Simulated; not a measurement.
# Run report: B₃₂N₃₁Cl (charge +1), single-point calculation (part 1 of 2)

B₃₂N₃₁Cl (defect cell, 64 atoms in the cell, total charge +1), computed with DFT PBE, scalar-relativistic, plane waves, PAW, spin-polarised.

The structure derives from a Materials Project entry.

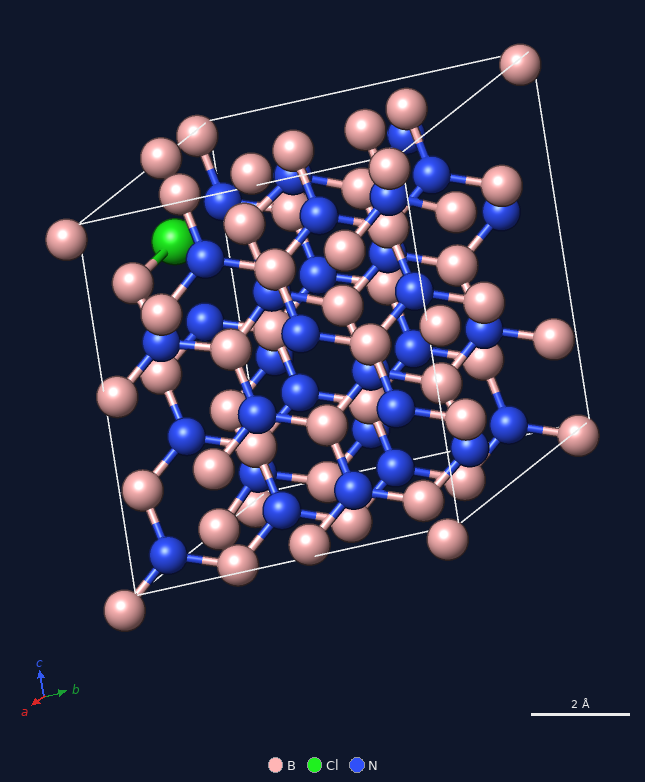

*The input geometry (ball-and-stick view of the cell of the calculation, seen slightly off an axis). An atom can appear more than once, as a periodic image.*

Near neighbours in the periodic cell (some may lie outside the picture): B has 3 N at 1.44 to 1.49 Å; B has 2 N at 1.45 to 1.51 Å; B has 1 Cl at 1.84 Å and 2 N at 1.42 Å; Cl has 1 B at 1.84 Å; N has 3 B at 1.42 to 1.51 Å.

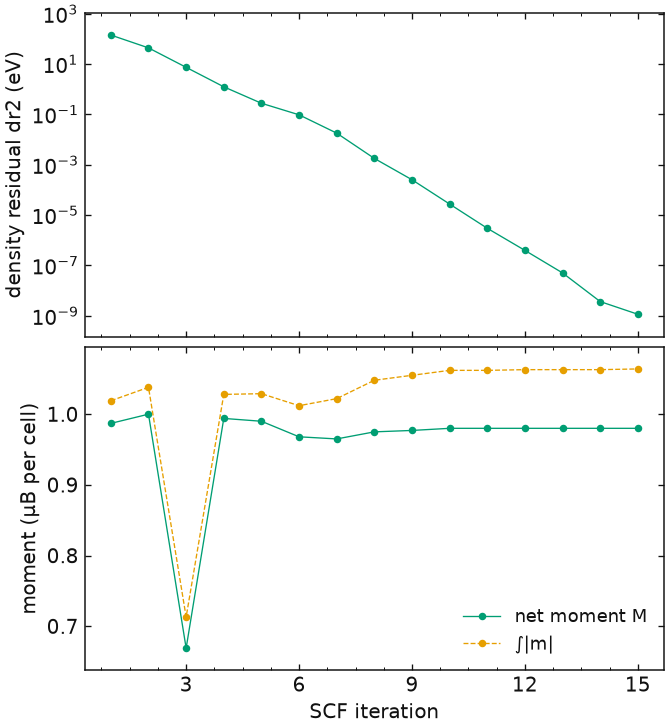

*Convergence of the self-consistent field: density residual dr2 and magnetic moment against the SCF iteration.*

The residual falls at every step. The net moment starts and ends at 1.0 μB per cell.

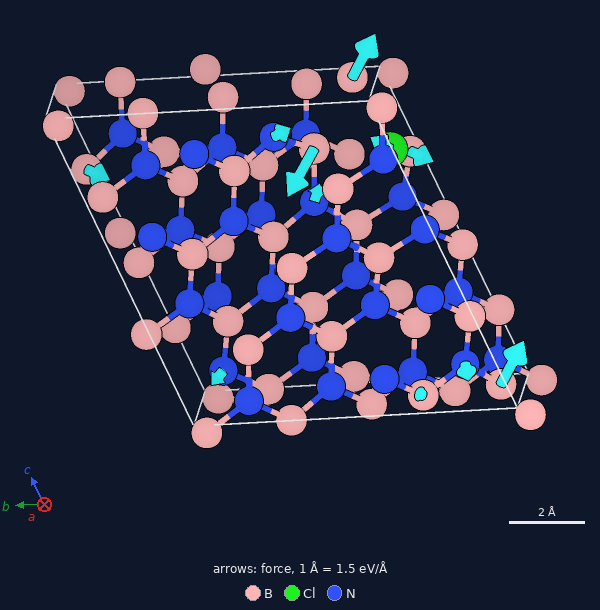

*Forces on the atoms as teal arrows (ball-and-stick view of the cell of the calculation, seen at an oblique angle); the smallest are left out.*

The largest act on B5, B20 (2.45 eV/Å); B24 (1.24 eV/Å); Cl33 (1.10 eV/Å); N45, N50 (0.95 eV/Å), among others. Atoms are counted from 1 in the order of the input and aren't labelled in the picture. The geometry is not a stationary point of this energy.

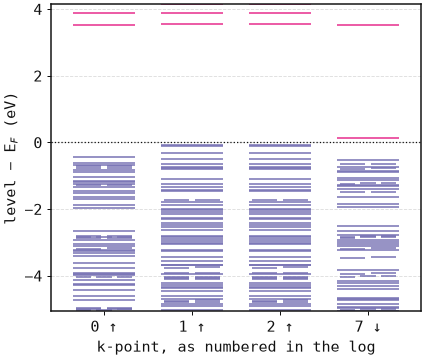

*Kohn–Sham levels near the Fermi level (dotted) at the few k-points that the log prints; levels within 0.02 eV of each other stand side by side.*

Among these points the highest filled and lowest empty levels are 0.20 eV apart; the gap on the full mesh, 0.05 eV, has an edge at a point that isn't printed.

These pictures come from the run below.

Input file:
```yaml
crystal:
  lattice:
    - [0.0, 6.990632, 4.332182]
    - [5.006528, 6.990631, -4.332182]
    - [-5.006528, 6.990632, -4.332183]
  atoms:
    - { symbol: B, position: [0.2186699213, 0.2832333401, 1.0331659072] }
    - { symbol: B, position: [0.5414341128, 0.4787160403, 0.9792079423] }
    - { symbol: B, position: [0.7175014776, 0.7813548676, 1.0263732786] }
    - { symbol: B, position: [0.0295065593, 0.9729752395, 0.972862995] }
    - { symbol: B, position: [0.4880539013, 0.2748447257, 0.806055412], spin: 0.2 }
    - { symbol: B, position: [0.7918045485, 0.4786460883, 0.7292972433] }
    - { symbol: B, position: [-0.0379460068, 0.7710448635, 0.7713540059] }
    - { symbol: B, position: [0.2607450429, 0.9626492269, 0.7130864662] }
    - { symbol: B, position: [0.7175894973, 0.2764873078, 0.531309527] }
    - { symbol: B, position: [0.0403564316, 0.4777694455, 0.4786966174] }
    - { symbol: B, position: [0.2149019043, 0.7720837539, 0.5220234771] }
    - { symbol: B, position: [0.5254364325, 0.9714379445, 0.4706717999] }
    - { symbol: B, position: [-0.0393659318, 0.2755714789, 0.2767728168] }
    - { symbol: B, position: [0.2905452355, 0.4782780782, 0.2287184396] }
    - { symbol: B, position: [0.4756006634, 0.7842738537, 0.2749828779] }
    - { symbol: B, position: [0.7917844829, 0.9788506664, 0.2290662907] }
    - { symbol: B, position: [0.7925139837, 0.2290479337, 0.9794762485] }
    - { symbol: B, position: [-0.0393922121, 0.5268278304, 1.0254938877] }
    - { symbol: B, position: [0.2766191391, 0.7207227484, 0.9713231006] }
    - { symbol: B, position: [0.4880327134, 1.0561002753, 1.0247963258], spin: 0.2 }
    - { symbol: B, position: [0.0294455754, 0.2224127077, 0.7233857638] }
    - { symbol: B, position: [0.2190847999, 0.5251816931, 0.777909368] }
    - { symbol: B, position: [0.5255106278, 0.7202737048, 0.7219105698] }
    - { symbol: B, position: [0.7024478529, 1.0073956846, 0.7572769235], spin: 0.2 }
    - { symbol: B, position: [0.276500312, 0.2208270657, 0.4710868123] }
    - { symbol: B, position: [0.4756481966, 0.5250754861, 0.5342311221] }
    - { symbol: B, position: [0.789921909, 0.7283451241, 0.4787843316] }
    - { symbol: B, position: [-0.0379075123, 1.0214196262, 0.5209941511] }
    - { symbol: B, position: [0.5413911372, 0.2287500244, 0.2291234539] }
    - { symbol: B, position: [0.7178671847, 0.5286618173, 0.2785812809] }
    - { symbol: B, position: [0.0403900248, 0.7282738433, 0.2282258274] }
    - { symbol: B, position: [0.2190808913, 1.0279635609, 0.2751159511] }
    - { symbol: Cl, position: [0.4563316201, 0.0439004072, 0.7936022048], spin: 0.2 }
    - { symbol: "N", position: [0.8750506319, 0.3113584309, 0.8120305219] }
    - { symbol: "N", position: [0.0457836758, 0.6063096073, 0.8577579852] }
    - { symbol: "N", position: [0.3451337929, 0.7947667869, 0.7983001311] }
    - { symbol: "N", position: [0.7935051041, 0.104524443, 0.6046541499] }
    - { symbol: "N", position: [0.1151559985, 0.306854715, 0.5575796781] }
    - { symbol: "N", position: [0.3014228832, 0.6071257476, 0.6101434838] }
    - { symbol: "N", position: [0.6136813859, 0.8070524546, 0.5574844904] }
    - { symbol: "N", position: [0.0458047411, 0.1078248327, 0.3562524387] }
    - { symbol: "N", position: [0.3714589669, 0.3102277681, 0.3112749547] }
    - { symbol: "N", position: [0.5551008332, 0.6132647296, 0.3631930911] }
    - { symbol: "N", position: [0.8762706636, 0.8128358953, 0.3132910409] }
    - { symbol: "N", position: [0.3100473669, 0.1193980335, 0.1142920368] }
    - { symbol: "N", position: [0.6303329259, 0.3149741922, 0.065414667] }
    - { symbol: "N", position: [0.796597647, 0.612419579, 0.1097350657] }
    - { symbol: "N", position: [0.1152545239, 0.8071978962, 0.0573342756] }
    - { symbol: "N", position: [0.1004201901, 0.0502086638, 0.8006477568] }
    - { symbol: "N", position: [0.3100403064, 0.3643505431, 0.8693406129] }
    - { symbol: "N", position: [0.6217302698, 0.560976129, 0.8110637214] }
    - { symbol: "N", position: [0.7934248187, 0.8547028403, 0.8544191743] }
    - { symbol: "N", position: [0.3450111841, 0.0477953426, 0.5451300315] }
    - { symbol: "N", position: [0.5663312577, 0.3589960991, 0.6282454781] }
    - { symbol: "N", position: [0.8762958411, 0.5628668944, 0.5632822094] }
    - { symbol: "N", position: [0.0424875075, 0.8530194769, 0.6029625001] }
    - { symbol: "N", position: [0.6216698817, 0.0605929574, 0.3113759488] }
    - { symbol: "N", position: [0.7966496039, 0.3598333816, 0.3623628213] }
    - { symbol: "N", position: [0.1251118618, 0.562253912, 0.3126945395] }
    - { symbol: "N", position: [0.301400438, 0.8601955913, 0.35704523] }
    - { symbol: "N", position: [0.8750595375, 0.0616031106, 0.0617938066] }
    - { symbol: "N", position: [0.0437199784, 0.3609200593, 0.1108562183] }
    - { symbol: "N", position: [0.3715337607, 0.5608813243, 0.060705479] }
    - { symbol: "N", position: [0.566227794, 0.878274938, 0.1088765981] }
magnetization:
  spin_polarized: true
total_charge: 1
basis:
  ecutwfc: 420
  fft_grid_basis: typed
kpoints:
  mp_grid: { grid: [2, 2, 2] }
hamiltonian:
  xc: pbe
  pseudopotentials: { kind: paw }
scf:
  occupations: { method: gaussian, width: 0.05 }
output:
  forces: true
  stress: false
  eigenvalues: true
  bader: true
  write_density: true
  volumetric_format: npy
  populations: true
```

Launched with:
```bash
dft run input.yaml --threads 4 --pin off --max-ram 10240MiB --backend cpu --events-out ev --progress --plain --runs-dir out
```

Output:
```
Engine: dft, aarch64-unknown-linux-gnu
Pseudopotentials: kind: paw
Pseudopotential: B, paw, valence charge 3, recommended cutoff 420 eV (normal), B.paw
Pseudopotential: Cl, paw, valence charge 7, recommended cutoff 420 eV (normal), Cl.paw
Pseudopotential: N, paw, valence charge 5, recommended cutoff 420 eV (normal), N.paw
Functional definition: PBE
  parameter kappa = 0.804
  parameter beta = 0.06672455060314922
  exchange = pbe_x(kappa = kappa, mu = beta*pi^2/3)
  correlation = pbe_c(beta = beta)
Crystal: 64 atoms, lattice volume = 606.485 Å³
Basis set: ecut = 420 eV, 11845 PW (Γ), exchange–correlation on 120×144×144 points (8 copies of the dense FFT grid, shifted against one another)
Bands: 193, of which v1, the nominal top of the filled ones, is band 129 counted from 1 (128 counted from 0)
Symmetry: 1 space group operations
Space group: P1 (ITA 1), of the structure as read, at distance tolerance 8.5e-5 Å
Magnetic group: BNS 1.1 (UNI 1), of the structure as read, at distance tolerance 8.5e-5 Å
k-points: 8
Non-local potential: B, projectors of the file, l = 0: 2, l = 1: 2, l = 2: 1
Non-local potential: Cl, projectors of the file, l = 0: 2, l = 1: 2, l = 2: 2
Non-local potential: N, projectors of the file, l = 0: 2, l = 1: 2, l = 2: 1
PAW form: soft (Blöchl's): semilocal exchange-correlation on the pseudo side does not see the compensation charge
PAW one-centre angular grid: B, 110 points (default); XC on 64 Gauss nodes
PAW one-centre angular grid: Cl, 110 points (default); XC on 64 Gauss nodes
PAW one-centre angular grid: N, 110 points (default); XC on 64 Gauss nodes
Initial density: superposition of atomic densities (chi_scale 0.1, normalization cell, long waves kept (reshape's long-wave potential 0.14 eV rms))
Starting moments: Σ|m| = 0.8 μB on 4 of 64 sites
Initial wavefunctions: pseudopotential atomic-orbital guess
Functional: x = pbe(κ = 0.804, μ = 0.2195149727645171), c = pbe(β = 0.06672455060314922)
SCF iter   1: F=—  HF=-18099.310638 eV  |F-HF|=—  |Δ(HF+E_count)|=         —  Δρ=7.38e-2 (↑7.33e-2 ↓7.38e-2)  dr2=1.41e2  dr2_m=8.11e-2  M=0.987 μB ∫|m|=1.019 μB  β_m=0.30  ethr=3.10e-3  ⟨swp⟩=6.0  Hψ=13800  notcnv=0  defer=217
preconditioner: auto → Resta (q_TF=auto, 2.365 Å⁻¹)  ε∞=3.1  [insulator: Δε(μ)=0.144 eV  Ē_g=16.581 eV  σ=0.050 eV  W_gap=0.95  n_scr=136 (ndim 8)  ℏωp=24.2 eV  f_vac=0.001  D(μ)=0.99/eV (n_scr^D=0)  ε∞_Penn≈3.1]
spin=Collinear: Resta preconditioning applied to the charge; magnetization (m = ρ↑ − ρ↓) channel mixes plain (no charge-response kernel on spin).
SCF iter   2: F=—  HF=-18066.409247 eV  |F-HF|=—  |Δ(HF+E_count)|=    3.29e1  Δρ=4.10e-2 (↑4.08e-2 ↓4.10e-2)  dr2=4.36e1  dr2_m=4.85e-2  M=1.000 μB ∫|m|=1.038 μB  β_m=0.30  ethr=3.10e-3  ⟨swp⟩=3.0  Hψ=5839  notcnv=0  defer=911
SCF iter   3: F=—  HF=-18053.184356 eV  |F-HF|=—  |Δ(HF+E_count)|=    1.32e1  Δρ=2.08e-2 (↑1.99e-2 ↓2.08e-2)  dr2=7.36e0  dr2_m=1.71e-2  M=0.669 μB ∫|m|=0.713 μB  β_m=0.30  ethr=3.10e-3  ⟨swp⟩=3.2  Hψ=5861  notcnv=0  defer=897
SCF iter   4: F=—  HF=-18051.094001 eV  |F-HF|=—  |Δ(HF+E_count)|=    2.09e0  Δρ=6.21e-3 (↑5.32e-3 ↓6.21e-3)  dr2=1.24e0  dr2_m=2.21e-2  M=0.994 μB ∫|m|=1.028 μB  β_m=0.30  ethr=2.87e-3  ⟨swp⟩=3.4  Hψ=5727  notcnv=0  defer=904
SCF iter   5: F=—  HF=-18050.908259 eV  |F-HF|=—  |Δ(HF+E_count)|=   1.86e-1  Δρ=3.53e-3 (↑2.83e-3 ↓3.53e-3)  dr2=2.75e-1  dr2_m=1.00e-2  M=0.990 μB ∫|m|=1.029 μB  β_m=0.30  ethr=4.82e-4  ⟨swp⟩=4.6  Hψ=4402  notcnv=0  defer=904
Mixer restart at iter 5: flushing history
spin-set hold released at iteration 5 (site moments contracting): the magnetisation degrees of freedom join the quasi-Newton model from the next iteration; the mixer history was flushed
SCF iter   6: F=—  HF=-18050.919103 eV  |F-HF|=—  |Δ(HF+E_count)|=   1.08e-2  Δρ=2.32e-3 (↑2.07e-3 ↓2.32e-3)  dr2=9.56e-2  dr2_m=3.91e-3  M=0.968 μB ∫|m|=1.012 μB  β_m=0.52  ethr=1.07e-4  ⟨swp⟩=2.6  Hψ=3177  notcnv=0  defer=903
SCF iter   7: F=—  HF=-18050.966249 eV  |F-HF|=—  |Δ(HF+E_count)|=   4.71e-2  Δρ=8.48e-4 (↑8.48e-4 ↓7.98e-4)  dr2=1.79e-2  dr2_m=5.62e-4  M=0.965 μB ∫|m|=1.022 μB  β_m=0.65  ethr=3.72e-5  ⟨swp⟩=2.4  Hψ=3599  notcnv=0  defer=903
SCF iter   8: F=—  HF=-18050.983110 eV  |F-HF|=—  |Δ(HF+E_count)|=   1.69e-2  Δρ=2.87e-4 (↑2.24e-4 ↓2.87e-4)  dr2=1.77e-3  dr2_m=3.69e-5  M=0.975 μB ∫|m|=1.048 μB  β_m=0.67  ethr=6.95e-6  ⟨swp⟩=2.2  Hψ=4046  notcnv=0  defer=893
SCF iter   9: F=—  HF=-18050.984315 eV  |F-HF|=—  |Δ(HF+E_count)|=   1.20e-3  Δρ=1.07e-4 (↑9.05e-5 ↓1.07e-4)  dr2=2.52e-4  dr2_m=1.13e-5  M=0.977 μB ∫|m|=1.055 μB  β_m=0.73  ethr=6.88e-7  ⟨swp⟩=2.0  Hψ=4202  notcnv=0  defer=893
SCF iter  10: F=—  HF=-18050.984549 eV  |F-HF|=—  |Δ(HF+E_count)|=   2.33e-4  Δρ=4.12e-5 (↑4.12e-5 ↓3.29e-5)  dr2=2.72e-5  dr2_m=7.74e-7  M=0.980 μB ∫|m|=1.062 μB  β_m=0.68  ethr=9.82e-8  ⟨swp⟩=2.0  Hψ=4252  notcnv=0  defer=893
SCF iter  11: F=—  HF=-18050.983997 eV  |F-HF|=—  |Δ(HF+E_count)|=   5.52e-4  Δρ=1.42e-5 (↑1.04e-5 ↓1.42e-5)  dr2=2.97e-6  dr2_m=3.44e-7  M=0.980 μB ∫|m|=1.062 μB  β_m=0.80  ethr=1.06e-8  ⟨swp⟩=2.0  Hψ=4774  notcnv=0  defer=893
SCF iter  12: F=—  HF=-18050.984001 eV  |F-HF|=—  |Δ(HF+E_count)|=   4.10e-6  Δρ=4.59e-6 (↑4.25e-6 ↓4.59e-6)  dr2=3.93e-7  dr2_m=3.40e-8  M=0.980 μB ∫|m|=1.063 μB  β_m=0.83  ethr=1.15e-9  ⟨swp⟩=2.0  Hψ=4138  notcnv=0  defer=893
SCF iter  13: F=—  HF=-18050.984001 eV  |F-HF|=—  |Δ(HF+E_count)|=   3.71e-7  Δρ=1.90e-6 (↑1.28e-6 ↓1.90e-6)  dr2=5.00e-8  dr2_m=4.32e-9  M=0.980 μB ∫|m|=1.063 μB  β_m=0.76  ethr=3.89e-11  ⟨swp⟩=19.6  Hψ=24845  notcnv=0
SCF iter  14: F=—  HF=-18050.984001 eV  |F-HF|=—  |Δ(HF+E_count)|=   8.38e-9  Δρ=5.47e-7 (↑5.47e-7 ↓4.98e-7)  dr2=3.64e-9  dr2_m=7.32e-10  M=0.980 μB ∫|m|=1.063 μB  β_m=0.84  ethr=1.95e-11  ⟨swp⟩=3.1  Hψ=7093  notcnv=0
SCF iter  15: F=-18050.984001 eV  HF=-18050.984001 eV  |F-HF|=3.64e-11  |Δ(HF+E_count)|=   3.85e-9  Δρ=2.73e-7 (↑2.02e-7 ↓2.73e-7)  dr2=1.14e-9  dr2_m=1.14e-10  M=0.980 μB ∫|m|=1.064 μB  ethr=1.42e-12  ⟨swp⟩=2.0  Hψ=5209  notcnv=0
SCF 1 converged in 15 iterations: F = -18050.984001 eV  dr2 = 1.14e-9
  greatest PAW one-centre occupation: 0.919 electrons in one spin orbital (limit 2), on the Cl atom at site 32 (counted from 0), in its partial waves of l = 0
SCF converged after 15 iterations
Magnetization: 0.9804 μB (128.9902 up, 128.0098 down)
Absolute magnetization: 1.0648 μB (∫|ρ↑−ρ↓|, with the PAW one-centre terms)
Spin contamination: 0.0094 ħ² per cell (⟨S²⟩ above its minimum at these occupations)
Per-site moments (μB) at R_I (Å): [(0.0009909738030605807, 0.5929947601894191), (-0.0006463767078771255, 0.5963586947756986), (0.00048796714746838165, 0.5972554136610669), (-0.0003256241247144553, 0.5969743195025363), (0.04388123499058725, 0.5980701932289646), (-0.00038281322029039906, 0.5961790419466758), (8.980302385982803e-5, 0.5942333936093069), (7.101763208364983e-6, 0.6009661547444098), (0.0004859423513443253, 0.5972813699003591), (-0.0004545415207005492, 0.5966295406279357), (0.0004630487592100686, 0.5981557419934335), (-0.0009196468169326089, 0.5977692450584543), (3.2010484857891894e-5, 0.5956933556056808), (-0.0004857970706579619, 0.5958122033481958), (0.0011530407842265161, 0.5955956845563924), (-0.0003815996201709534, 0.5961772478323075), (0.0002353496263598585, 0.5965575124472283), (3.3170162892274684e-5, 0.5957071444710501), (-0.000791554903380974, 0.5974621839505166), (0.04390898803968172, 0.5980096382338665), (-0.00032550474839638946, 0.5969858686070444), (0.0020051811418171916, 0.5969509506959115), (-0.0009178002117253436, 0.5977535690790908), (-0.00032369141326431456, 0.5874843288103686), (-0.0007936984292835605, 0.597495430666246), (0.0011506798699592374, 0.5956125680193851), (-0.00034700070036924473, 0.5968210925555189), (8.977403009103124e-5, 0.5942349578724492), (-0.0006458279247009242, 0.5963613011083938), (0.00015065963645060273, 0.5935498778144663), (-0.00045427137454609636, 0.5966259754608113), (0.002009704968996033, 0.5969284758490593), (0.10779302588498331, 0.757993820424256), (0.004172355583779824, 0.5965575124472283), (0.00273051059333461, 0.5942333936093069), (0.027813921813491082, 0.5980407948865847), (0.0003424564985198908, 0.5874843288103686), (0.00491757524808966, 0.5969858686070444), (0.00782928706760643, 0.5956125680193851), (0.006327065206408581, 0.5982193728072592), (0.0027370731777904465, 0.5942349578724492), (0.005735327249110509, 0.5963613011083938), (0.0009619625538579926, 0.5935498778144663), (0.0031315522874656525, 0.5961772478323075), (0.015555939653287934, 0.5944186646112335), (0.01603049688157341, 0.5966272361556427), (0.005801930932951247, 0.596828723931933), (0.004921288414926557, 0.5969743195025363), (0.001875311006888078, 0.5984099487814251), (0.015578484090345311, 0.5943770826416598), (0.005957492085528969, 0.5965539484123896), (0.00034586113604813976, 0.5875481904760401), (0.02808810685672371, 0.5980655465805992), (0.013902886168514015, 0.5972813699003591), (0.003154762503869941, 0.5961790419466758), (0.0023399381433170507, 0.5971021650155757), (0.005979931985802405, 0.5965689485348311), (0.005807698775487374, 0.5968201852190568), (0.008524978595484286, 0.5958122033481958), (0.007819906064201207, 0.5955956845563924), (0.004110318007483735, 0.596568689847327), (0.004741406937797948, 0.5929947601894191), (0.0057292903533449424, 0.5963586947756986), (0.013897952341072578, 0.5972554136610669)]
Free energy (F): -18050.984001 eV
Harris-Foulkes:  -18050.984001 eV  (|F-HF|=3.64e-11)
Internal energy: -18050.978212 eV  (E = F + TS)
E sigma→0 (E₀):  -18050.981107 eV
Entropy (-TS):   -0.005789 eV (-0.090 meV/atom)
Fermi energy:    4.544646 eV
--- Per-component energies (eV) ---
  E_band       = -680.696206
  E_kinetic    = 5858.727811
  E_local      = -11718.112730  (includes V_loc(G=0)·N_el)
  E_nonlocal   = 1829.148432
  E_hartree    = 3869.745002
  E_xc         = -2981.804535
  E_vxc        = -3685.912866  (∫ρ·V_xc dr)
  E_paw        = -7145.891148  (= ΣΔE_a)
  E_vpaw       = -704.039830  (= ΣTr[D̂ρ^β])
  E_aug_tail   = 0.003173  (compensation charges beyond the density's cutoff)
  E_ewald      = -7762.794217
  E_smearing   = -0.005789  (= −TS)
  E_closure    = 0.000000  (closes the sum)
  E_deformation_potential = 13.132517  (in the stress; not in F)
  Σ components = -18050.984001   (vs F -18050.984001, Δ=0.00e0)
```

Run time: the run behind this (64 atoms in its input) needed 7.8 min on 4 threads of Arm Neoverse N1, with a peak memory of 3.4 GiB. The host was shared, so the time is rough. The program was a development build.
